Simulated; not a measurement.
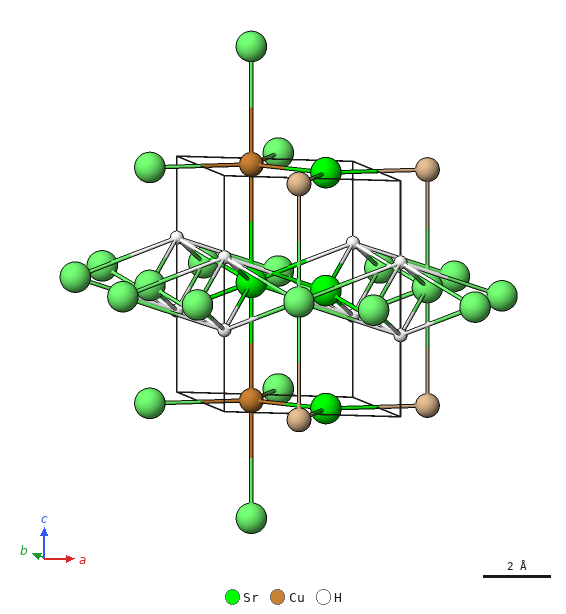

View slightly off an axis, drawn as a ball-and-stick model. The box is the conventional unit cell; atoms on or close to its faces, edges and corners are drawn wherever they repeat. The bonded neighbours beyond the faces are included, in fainter colours. Cell: a = 5.46 Å, b = 5.46 Å, c = 7.12 Å, α = 90.00°, β = 90.00°, γ = 120.00°.

Starting structure: a structure type filled with these elements by a generator (whether the compound takes this form wasn't checked). Earlier steps of the study may have refined or changed the cell and positions. It was run through an electronic-structure code as a DFT input.

Q: Describe the arrangement of the atoms.

A: Its composition is Sr3CuH2. It is primitive hexagonal, space group P-6m2 (No. 187). The cell has 6 atoms, namely 3 Sr, 1 Cu, 2 H. Each Cu is bonded to five Sr in a distorted trigonal bipyramidal arrangement at about 3.2 to 3.6 Å. H bonds to six Sr at about 3.3 Å. The bonds build a three-dimensional framework.

Calculation details: unnamed code, DFT PBE, scalar-relativistic, plane waves, PAW; a basis cut at 420 eV, k-grid 12×12×6, Gaussian smearing of 0.1 eV, no spin polarisation.

Q: Is the electronic structure metallic or gapped?

A: A metal: bands cross the Fermi level.

Q: How are the electrons shared out in a Bader analysis?

A: Sr +0.42 to +1.07 e; Cu -1.09 e; H -0.67 e.

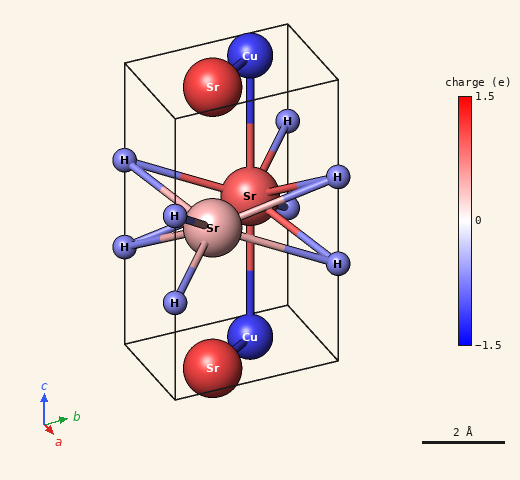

The atoms coloured by those charges. The run's cell of 6 atoms is drawn.

Q: Is the structure relaxed at this level of theory?

A: Yes. All forces vanish to within 0.01 eV/Å. The pressure is 0.0 GPa, close to zero.

Time and hardware: the PBE single point behind this (6 atoms in its input) took 3.1 min of wall time on one thread of Arm Neoverse V2, with a peak memory of 0.89 GiB. The command was `dft run input.yaml --threads 1 --pin off --max-ram 2560MiB --backend cpu --events-out ev --progress --plain --runs-dir out`. The host was shared, and the program was a development build.
